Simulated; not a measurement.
# Ga₂AsP: infrared lines

Ga₂AsP (space group R3m, No. 160), a = 3.922 Å and c = 19.226 Å. The modes were computed with PBEsol by linear response (a plane-wave cutoff of 420 eV and 9 × 9 × 9 k-points), at the computed lattice constants. Each line is drawn with a width of 8 cm⁻¹, chosen for the plot; the lines are those of transverse modes, and the longitudinal ones of polar modes lie higher.

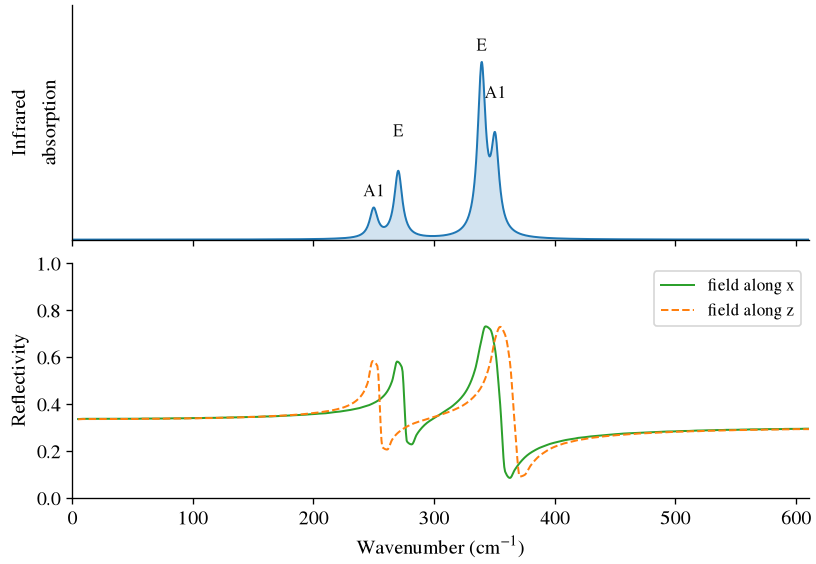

The primitive cell has four atoms, so there are 9 optical modes at the zone centre; they fall on six frequencies. The strongest infrared line is the E one at 339.5 cm⁻¹. The reflectivity treats each mode as an oscillator whose damping is assumed to be 2 % of its frequency.

| frequency (cm⁻¹) | modes | symmetry | infrared (strongest = 100) |
| --- | --- | --- | --- |
| 67.4 | 2 | E | 0 |
| 219.6 | 1 | A1 | 0 |
| 250.0 | 1 | A1 | 17 |
| 270.4 | 2 | E | 40 |
| 339.5 | 2 | E | 100 |
| 350.7 | 1 | A1 | 53 |

The run says nothing on whether this crystal structure is the stable one.

Cost of the run (DFPT phonons, PBEsol, Ga2AsP, 4 atoms, k-mesh 9×9×9, cutoff 420 eV): 6.3 min of wall time on 2 threads of Intel Xeon Platinum 8488C (Sapphire Rapids), shared host.
